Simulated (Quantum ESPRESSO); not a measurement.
# GeSe monolayer stretched by 2 %: what Al Kα photoemission sees of the valence band

GeSe monolayer stretched by 2 %, a = 3.896 Å and b = 4.468 Å in the plane. A PBEsol calculation by Quantum ESPRESSO (a plane-wave cutoff of 544 eV and 8 × 6 × 1 k-points). Each shell's density of states is weighted with its atomic cross section and its angular factor (linearly polarised light, analyser at 0°) and broadened (Gaussian of 0.6 eV, Lorentzian of 0.05 eV growing by 0.08 eV per eV of depth). Atoms further below the surface count less.

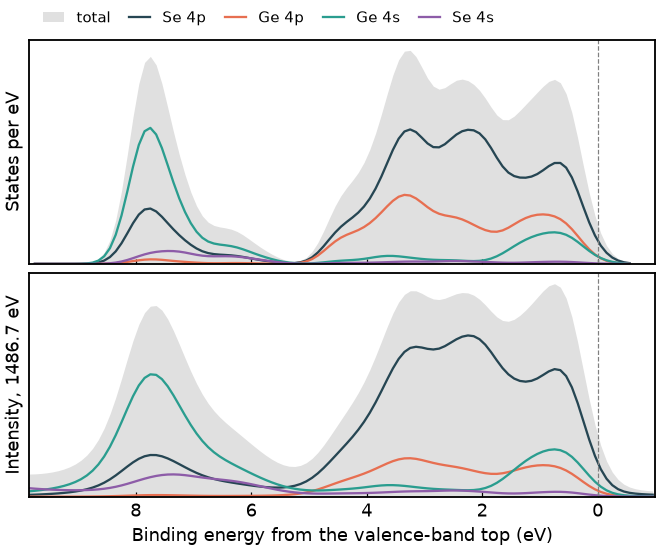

Of the filled states in the plot 22 % are Ge 4p, but they give 12 % of the intensity that these states yield at 1486.7 eV, since their cross section per electron is small. In the plot the spectrum peaks at 0.7 eV (Se 4p, 60 %), 2.3 eV (Se 4p, 78 %), 3.2 eV (Se 4p, 72 %) and 7.6 eV (Ge 4s, 64 %). Other strong lines lie outside the plot: Se 4s at 12.7 eV and Ge 3d at 24.1 eV. Measured levels of such inner shells lie deeper.

Measured spectra hold satellites and a background too, and their peaks are shifted by self-energy effects.

Measured cost of this study's runs, whether or not they are used above (PBEsol, GeSe, 4 atoms, k-mesh 8×6×1, cutoff 544.2 eV), all on 4 MPI ranks of Intel Xeon at 2.70GHz, shared host:

| program | run | wall time |
| --- | --- | --- |
| Quantum ESPRESSO's pw.x | SCF | 65 s |
| Quantum ESPRESSO's projwfc.x | projections | 2.5 s |

Each time is that of one step. Some steps read the files of earlier runs, which need not all be listed here.

[This study's Quantum ESPRESSO runs used version 7.5.]
